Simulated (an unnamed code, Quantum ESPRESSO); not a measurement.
# RbCl (Pm-3m): phonons by linear response, part 4 of 4

Wanted: phonon bands, density of states and zone-centre response of RbCl (Pm-3m).

Quantum ESPRESSO 7.5; DFT LDA, scalar-relativistic, plane waves, GBRV ultrasoft pseudopotentials.

So far. Step 11 (Modes along a direction of q (1 0 0)): The field moves one mode, from 121 to 183 cm⁻¹; the others stay. Step 13 (A changed mass): The top of the path falls from 183 to 147 cm⁻¹, a ratio of 0.80; a mode of that atom alone would give 0.71.

## 14. A second program

The same cell goes through another code, with its own cutoff. The potentials differ. Its k mesh is centred on Γ.

This step: DFT LDA, scalar-relativistic, plane waves, PseudoDojo norm-conserving pseudopotentials (unnamed code).

Contents of input.yaml:

```yaml
crystal:
  lattice:
    - [3.7829419138, 0.0, 0.0]
    - [0.0, 3.7829419138, 0.0]
    - [0.0, 0.0, 3.7829419138]
  atoms:
    - { symbol: Rb, position: [0.0, 0.0, 0.0] }
    - { symbol: Cl, position: [0.5, 0.5, 0.5] }
kpoints:
  mp_grid: { grid: [6, 6, 6] }
hamiltonian:
  xc: lda
  pseudopotentials: { kind: nc, accuracy: standard }
scf:
  occupations: { method: fixed }
output:
  eigenvalues: true
phonons:
  method: dfpt
  dielectric: true
  rigid_motions: translations
  qmesh: [2, 2, 2]
  temperatures: { t_max: 1000, t_step: 50 }
  qpath:
    path:
      - [[0.0, 0.0, 0.0], [0.0, 0.5, 0.0], [0.5, 0.5, 0.0], [0.0, 0.0, 0.0], [0.5, 0.5, 0.5], [0.0, 0.5, 0.0]]
      - [[0.5, 0.5, 0.5], [0.5, 0.5, 0.0]]
    npoints: 12
```

Launch:

```sh
$ dft run input.yaml --threads 4 --pin off --max-ram 8192MiB --backend cpu --events-out ev --progress --plain --runs-dir out
```

The program printed:

```text
Engine: dft, aarch64-unknown-linux-gnu
Pseudopotentials: kind: nc
Pseudopotential: Rb, nc, valence charge 9, recommended cutoff 571.439111 eV (normal), Rb.nc.paw (PseudoDojo's, or run here from an input of PseudoDojo's; its table is named by hamiltonian.pseudopotentials.accuracy)
Pseudopotential: Cl, nc, valence charge 7, recommended cutoff 761.918815 eV (normal), Cl.nc.paw (PseudoDojo's, or run here from an input of PseudoDojo's; its table is named by hamiltonian.pseudopotentials.accuracy)
Functional definition: SPW92
  exchange = slater_x
  correlation = pw_c
Crystal: 2 atoms, lattice volume = 54.136 Å³
Basis set: ecut = 761.918815 eV, 2553 PW (Γ), exchange–correlation on 72×72×72 points (8 copies of the dense FFT grid, shifted against one another)
Bands: 12, of which v1, the nominal top of the filled ones, is band 8 counted from 1 (7 counted from 0)
Symmetry: 48 space group operations
k-points: 40 of 216 (irreducible under 8 space group operations, time reversal used)
Non-local potential: Rb, projectors of the file, l = 0: 2, l = 1: 2, l = 2: 2
Non-local potential: Cl, projectors of the file, l = 0: 2, l = 1: 2, l = 2: 2
Initial density: superposition of atomic densities (chi_scale 0.1, normalization cell, long waves kept (reshape's long-wave potential 0.00 eV rms))
Initial wavefunctions: pseudopotential atomic-orbital guess
Functional: x = slater, c = lda
SCF iter   1: F=—  HF=-1188.603656 eV  |F-HF|=—  |Δ(HF+E_count)|=         —  Δρ=4.43e-2  dr2=1.87e0  ethr=3.10e-3  ⟨swp⟩=5.3  Hψ=2852  notcnv=0  defer=36
preconditioner: auto → none  [insulator: Δε(μ)=3.760 eV  Ē_g=13.711 eV  n_scr=6 (ndim 8)  ℏωp=18.9 eV  f_vac=0.000  ε∞_Penn≈2.9]
SCF iter   2: F=—  HF=-1187.873398 eV  |F-HF|=—  |Δ(HF+E_count)|=   7.30e-1  Δρ=1.19e-2  dr2=9.98e-2  ethr=3.10e-3  ⟨swp⟩=3.3  Hψ=1403  notcnv=0  defer=42
SCF iter   3: F=—  HF=-1187.844768 eV  |F-HF|=—  |Δ(HF+E_count)|=   2.86e-2  Δρ=3.67e-3  dr2=6.89e-3  ethr=6.24e-4  ⟨swp⟩=2.5  Hψ=778  notcnv=0  defer=72
SCF iter   4: F=—  HF=-1187.844035 eV  |F-HF|=—  |Δ(HF+E_count)|=   7.33e-4  Δρ=9.56e-4  dr2=3.20e-4  ethr=4.31e-5  ⟨swp⟩=2.8  Hψ=1006  notcnv=0  defer=74
SCF iter   5: F=—  HF=-1187.844080 eV  |F-HF|=—  |Δ(HF+E_count)|=   4.52e-5  Δρ=5.57e-5  dr2=2.62e-6  ethr=2.00e-6  ⟨swp⟩=2.6  Hψ=723  notcnv=0  defer=74
SCF iter   6: F=—  HF=-1187.844080 eV  |F-HF|=—  |Δ(HF+E_count)|=   1.81e-7  Δρ=1.26e-5  dr2=5.37e-8  ethr=1.64e-8  ⟨swp⟩=2.4  Hψ=726  notcnv=0  defer=13
SCF iter   7: F=—  HF=-1187.844080 eV  |F-HF|=—  |Δ(HF+E_count)|=   7.44e-7  Δρ=1.15e-6  dr2=1.39e-9  ethr=3.35e-10  ⟨swp⟩=2.4  Hψ=740  notcnv=0  defer=3
SCF iter   8: F=-1187.844080 eV  HF=-1187.844080 eV  |F-HF|=6.37e-12  |Δ(HF+E_count)|=  6.08e-10  Δρ=1.21e-7  dr2=9.20e-12  ethr=1.00e-12  ⟨swp⟩=10.2  Hψ=3798  notcnv=0
SCF 1 converged in 8 iterations: F = -1187.844080 eV  dr2 = 9.20e-12
DFPT response loops at Γ: preconditioner auto → none (the input reference at scf.mixing.eps_inf says where Resta's filter doesn't serve); β = 0.50; Broyden in place of MSR1
── the response to a field inside a basis, on 6×6×6 k-points: an SCF that follows is theirs, and a resumed run solves both again ──
Bands: 9, of which v1, the nominal top of the filled ones, is band 8 counted from 1 (7 counted from 0)
k-points: 10 of 216
Initial density: handed on by an earlier stage of this run
Initial wavefunctions: pseudopotential atomic-orbital guess (no wavefunctions were taken with the density)
Eigensolver: Dense (10 Hₖ)
SCF iter   1: F=—  HF=-1187.843341 eV  |F-HF|=—  |Δ(HF+E_count)|=         —  Δρ=8.98e-5  dr2=4.25e-7  ethr=1.00e-1
preconditioner: auto → none  [insulator: Δε(μ)=5.836 eV  Ē_g=12.841 eV  n_scr=6 (ndim 8)  ℏωp=18.9 eV  f_vac=0.000  ε∞_Penn≈3.2]
SCF iter   2: F=—  HF=-1187.843342 eV  |F-HF|=—  |Δ(HF+E_count)|=   5.76e-7  Δρ=4.52e-5  dr2=1.03e-7  ethr=2.66e-9
SCF iter   3: F=-1187.843342 eV  HF=-1187.843342 eV  |F-HF|=7.02e-9  |Δ(HF+E_count)|=   2.00e-7  Δρ=3.53e-6  dr2=8.76e-9  ethr=6.42e-10
SCF 1 converged in 3 iterations: F = -1187.843342 eV  dr2 = 8.76e-9
DFPT response loops at Γ: mixed as the last ones told, above
NSCF: frozen V_eff on 20 k-points
NSCF: frozen V_eff on 128 k-points
DFPT response loops at q = (0, 0, -0.5) (fractional): preconditioner auto → Resta (q_TF=auto, 2.227 Å⁻¹)  ε∞=3.4 (no band partly filled); β = 1.00, the filter's whole step (`scf.mixing.beta` (0.50) is not read by the response loops at its default; to damp them type it under 1.00, their step now; it binds the ground state too); Broyden in place of MSR1
NSCF: frozen V_eff on 128 k-points
DFPT response loops at q = (0, -0.5, -0.5) (fractional): preconditioner auto → none (the input reference at scf.mixing.eps_inf says where Resta's filter doesn't serve); β = 0.50; Broyden in place of MSR1
NSCF: frozen V_eff on 80 k-points
DFPT response loops at q = (-0.5, -0.5, -0.5) (fractional): mixed as the last ones told, above
SCF converged after 8 iterations
Free energy (F): -1187.844080 eV
Harris-Foulkes:  -1187.844080 eV  (|F-HF|=6.37e-12)
Internal energy: -1187.844080 eV  (E = F + TS)
E sigma→0 (E₀):  -1187.844080 eV
Fermi energy:    3.454176 eV
--- Per-component energies (eV) ---
  E_band       = -72.933386
  E_kinetic    = 351.217649
  E_local      = -517.795181  (includes V_loc(G=0)·N_el)
  E_nonlocal   = 28.958139
  E_hartree    = 158.300476
  E_xc         = -314.209697
  E_vxc        = -251.914988  (∫ρ·V_xc dr)
  E_ewald      = -894.315466
  E_smearing   = -0.000000  (= −TS)
  E_closure    = -0.000000  (closes the sum)
  Σ components = -1187.844080   (vs F -1187.844080, Δ=0.00e0)
--- Band table (eV; the first three rows and the last of 40) ---
  k-point 0: bands = [... 4 lower, -4.7199, 3.3818, 3.3818, 3.3818, 8.5637, 9.2573, 9.2573, 14.6657]
  k-point 1: bands = [... 4 lower, -4.6918, 2.8169, 3.3337, 3.3337, 9.3141, 9.5055, 10.0036, 14.4883]
  k-point 2: bands = [... 4 lower, -4.6344, 1.9342, 3.2333, 3.2333, 10.1955, 10.8647, 11.5493, 14.0716]
  k-point 39: bands = [... 4 lower, -5.1798, 1.8819, 1.8819, 1.8819, 13.3400, 13.3400, 13.3400, 13.6225]
--- Phonons (Γ-DFPT): 2 representative perturbations + reference, on 40 of 216 k-points (Σ response iterations 6) ---
  k mesh reduced under 8 symmetry operations, with k and −k counted as one. Each operation leaves every solved perturbation unchanged. A smaller set is not considered because the run solves the response to a homogeneous field
  ASR residual: 5.732e-5 → 0.000e0 eV/Å²; symmetrization residual: 9.696e-7 eV/Å²
  ASR residual per site (eV/Å²): 5.73e-5 4.38e-5
  Γ frequencies (cm⁻¹): 0.00 0.00 0.00 120.73 120.73 120.73
  ε∞ (high-frequency dielectric tensor):
        2.906919     0.000000     0.000000
        0.000000     2.906919     0.000000
        0.000000     0.000000     2.906919
  ε⁰ (static dielectric tensor: ions relaxed, cell fixed):
        6.694387    -0.000000     0.000000
       -0.000000     6.694387     0.000000
        0.000000     0.000000     6.694387
  ε⁰ − ε∞ (ionic part):
        3.787468    -0.000000     0.000000
       -0.000000     3.787468     0.000000
        0.000000     0.000000     3.787468
  softest optical mode at Γ: 120.73 cm⁻¹; the repairs (sum rule, projections) moved no ω² at Γ by more than (0.62 cm⁻¹)²
  Born effective charges Z* (e; rows j = field, columns β = displacement):
    site 0:
         1.23366    0.00000    0.00000
        -0.00000    1.23366    0.00000
         0.00000    0.00000    1.23366
    site 1:
        -1.23366   -0.00000    0.00000
         0.00000   -1.23366    0.00000
         0.00000    0.00000   -1.23366
  Z* charge neutrality: 1.502e-3 e pre-enforcement
  solved inside a basis spanned on kpoints, on 6×6×6 k-points, its susceptibility summed on 10×10×10: ε∞ is read to err by 6.1e-3, Z* by 1.0e-2 e (field_mesh: kpoints solves on kpoints); Z* is corrected for what the basis lacks
  optical modes at Γ without the LO–TO term, one row a degenerate level:
      ω (cm⁻¹)  modes    IR ((D/Å)²/amu)
        120.73      3             4.2038
  optical modes at Γ + LO–TO along q̂ = [1.0000, 0.0000, 0.0000]:
      ω (cm⁻¹)  modes    IR ((D/Å)²/amu)
        120.73      2             2.8026
        183.22      1             1.4013
  optical modes at Γ + LO–TO along q̂ = [0.0000, 1.0000, 0.0000]:
      ω (cm⁻¹)  modes    IR ((D/Å)²/amu)
        120.73      2             2.8026
        183.22      1             1.4013
  optical modes at Γ + LO–TO along q̂ = [0.0000, 0.0000, 1.0000]:
      ω (cm⁻¹)  modes    IR ((D/Å)²/amu)
        120.73      2             2.8026
        183.22      1             1.4013
--- Phonons (arbitrary-q DFPT): 4 irreducible q on the 2×2×2 mesh ---
  q = [0.0000, 0.0000, 0.0000] (star 1, of the zone-centre solve; hermiticity 1.44e-6, symmetrization 7.97e-15): -0.00 0.00 0.00 120.73 120.73 120.73
  q = [0.0000, 0.0000, -0.5000] (star 3, 4 solved perturbations in 208 linear systems a pass and spin channel, the states on 64 of 216 k-point pairs; hermiticity 5.95e-11, symmetrization 3.08e-11): 60.71 60.71 105.25 105.25 113.44 168.02
  q = [0.0000, -0.5000, -0.5000] (star 3, 4 solved perturbations in 208 linear systems a pass and spin channel, the states on 64 of 216 k-point pairs; hermiticity 2.14e-6, symmetrization 8.63e-14): 55.69 79.08 79.08 96.08 149.31 149.31
  q = [-0.5000, -0.5000, -0.5000] (star 1, 2 solved perturbations on 40 of 216 k-point pairs; hermiticity 7.11e-14, symmetrization 2.53e-13): 86.63 86.63 86.63 144.79 144.79 144.79
  sum rule: each row above includes the acoustic sum rule's correction from the zone centre's row sums; it moved no ω² by more than (0.58 cm⁻¹)²
  mesh force constants: q→R imaginary residual 1.53e-17; ASR residual 5.732e-5 → 0.000e0 eV/Å²; symmetrization residual 2.220e-15 eV/Å²
  interpolated dispersion: 75 rows × 6 modes
  density of states and harmonic sums: on the 16×16×16 q-mesh, interpolated from the force constants of a 2×2×2 supercell (with the dipole–dipole term)
  largest difference from the sums on the solved wave vectors: F 8.32e-2 eV, S 1.15e-4 and C_V 3.22e-5 eV/K
  zero-point energy: 0.038125 eV/cell   skipped modes (ω ≤ 0): 3   left out of the sums: 1.22e-4 of the cell's modes: C_V's classical limit lies that fraction below 3 k_B per atom; for a crystal, a wire or a layer, F and S can be off by more, and a phonons.interpolated_qmesh denser along its periods is the remedy for the sampling
```

Elapsed: 22 s, on 4 threads of Arm Neoverse V1, shared host; peak memory 0.52 GiB.

Read from the output:

```
sum-rule residual before enforcement                               : 5.73e-5 eV/Å²
miss of the charge sum rule                                        : 0.001502 e
estimated error of the dielectric tensor                           : 0.006147
estimated error of the Born charges                                : 0.01048 e
mean frequency                                                     : 102.5 cm⁻¹
Debye temperature (second moment)                                  : 202 K
logarithmic mean frequency                                         : 95.3 cm⁻¹
highest optical zone-centre mode (no LO-TO term)                   : 120.7 cm⁻¹
lowest optical zone-centre mode                                    : 120.7 cm⁻¹
mean high-frequency dielectric constant                            : 2.907
largest Born charge in size (third of the trace)                   : 1.234 e
mean static dielectric constant                                    : 6.694
highest mode moved by the LO-TO term                               : 183.2 cm⁻¹
lowest mode on the q mesh (acoustic ones at the zone centre apart) : 55.69 cm⁻¹
```

Transverse modes. Infrared lines, with heights relative to the strongest:

```
position (cm⁻¹)  label  IR intensity ((D/Å)²/amu), degenerate modes summed, relative
            121    T1u                                                           100
```

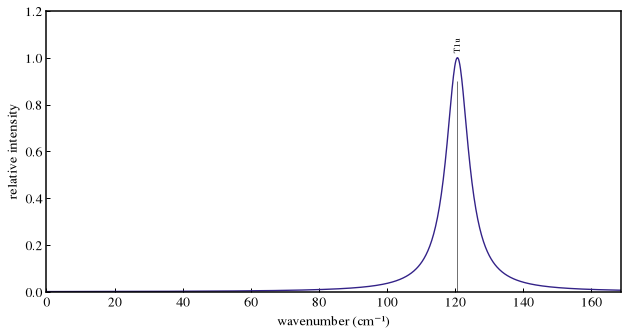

The infrared spectrum, broadened with Lorentzians of width 8 cm⁻¹; bars mark the lines.

## 15. Side by side: QE GBRV and the unnamed code, PseudoDojo

Numbers from this step:

- root-mean-square difference: 0.27 cm⁻¹
- largest difference: 0.35 cm⁻¹
- root-mean-square difference on the path: 0.1 cm⁻¹
- largest difference on the path: 0.2 cm⁻¹

The 12 of 21 modes that differ most. Frequencies side by side:

```
q (reciprocal lattice)  mode  QE GBRV (cm⁻¹)  unnamed, PseudoDojo (cm⁻¹)
                 0 0 0     4           120.4                      120.7
                 0 0 0     5           120.4                      120.7
                 0 0 0     6           120.4                      120.7
              0 0 -0.5     3           104.9                      105.2
              0 0 -0.5     4           104.9                      105.2
              0 0 -0.5     6           167.8                        168
           0 -0.5 -0.5     4           95.74                      96.08
           0 -0.5 -0.5     5             149                      149.3
           0 -0.5 -0.5     6             149                      149.3
        -0.5 -0.5 -0.5     4           144.5                      144.8
        -0.5 -0.5 -0.5     5           144.5                      144.8
        -0.5 -0.5 -0.5     6           144.5                      144.8
```

The two runs side by side. Further quantities:

```
                                                                               quantity  QE GBRV  unnamed, PseudoDojo
                                                                                mean ε∞    2.913               2.907
largest Born charge in size (e; the first before, the second after the charge sum rule)    1.237               1.234
```

The interpolated bands of the two lie on top of each other.

At the solved wavevectors the largest difference (acoustic modes at Γ apart) is 0.2 % of the highest mode.

## 16. Summary of results

```
space group after relaxation                                       : Pm-3m
volume per atom                                                    : 27.1 Å³
gap on the k-mesh                                                  : 5.11 eV
highest optical zone-centre mode (no LO-TO term)                   : 120.6 cm⁻¹
highest mode moved by the LO-TO term                               : 183.1 cm⁻¹
mean high-frequency dielectric constant                            : 2.91
largest Born charge in size (third of the trace)                   : 1.24 e
mean static dielectric constant                                    : 6.72
q mesh                                                             : 2×2×2
lowest mode on the q mesh (acoustic ones at the zone centre apart) : 55.5 cm⁻¹
zero-point energy per atom                                         : 19.0 meV
heat capacity at 300 K                                             : 24.4 J/(mol atoms K)
vibrational entropy at 300 K                                       : 44.8 J/(mol atoms K)
imaginary modes on the q mesh                                      : none
largest difference from the unnamed code, PseudoDojo                         : 0.35 cm⁻¹
```

RbCl (Pm-3m) is dynamically stable on the 2×2×2 mesh; its spectrum reaches 183 cm⁻¹. At the LDA level the optical modes of RbCl (Pm-3m) at the zone centre (no LO-TO term) lie at 121 cm⁻¹. Along the directions run, the highest mode that the macroscopic field moves lies at 183 cm⁻¹. Lattice motion raises the mean dielectric constant from 2.913 to 6.719. The Born charge of Cl is -1.237 e against a formal charge of -1, somewhat above it. The Lyddane-Sachs-Teller relation holds: (ωLO/ωTO)² is 2.31 and ε₀/ε∞ is 2.31. QE GBRV and the unnamed code, PseudoDojo agree to 0.35 cm⁻¹ (0.2 % of the highest mode compared) on all solved modes but the acoustic ones at Γ, without the LO-TO term. These are harmonic frequencies at zero temperature: anharmonic shifts and linewidths and thermal expansion are left out. The LDA runs differ in the fit of the correlation energy, Perdew-Zunger in some and Perdew-Wang in others. The q mesh stands for a supercell only 7.6 Å across, so branches between the solved wavevectors are rough. The structure comes from a database and need not be the phase that is stable at ambient conditions.

[Host names and launcher messages were left out of these logs when they were recorded.]

[Logs are printed without paths, hosts, clocks, repeated set-up lines and the standing remarks that a program may print on its own settings, such as how far it seeks lower states.]

[Hosts, paths, dates, database ids (printed as entryN), source tags and the programs' standing remarks are cut or masked in the printed files.]
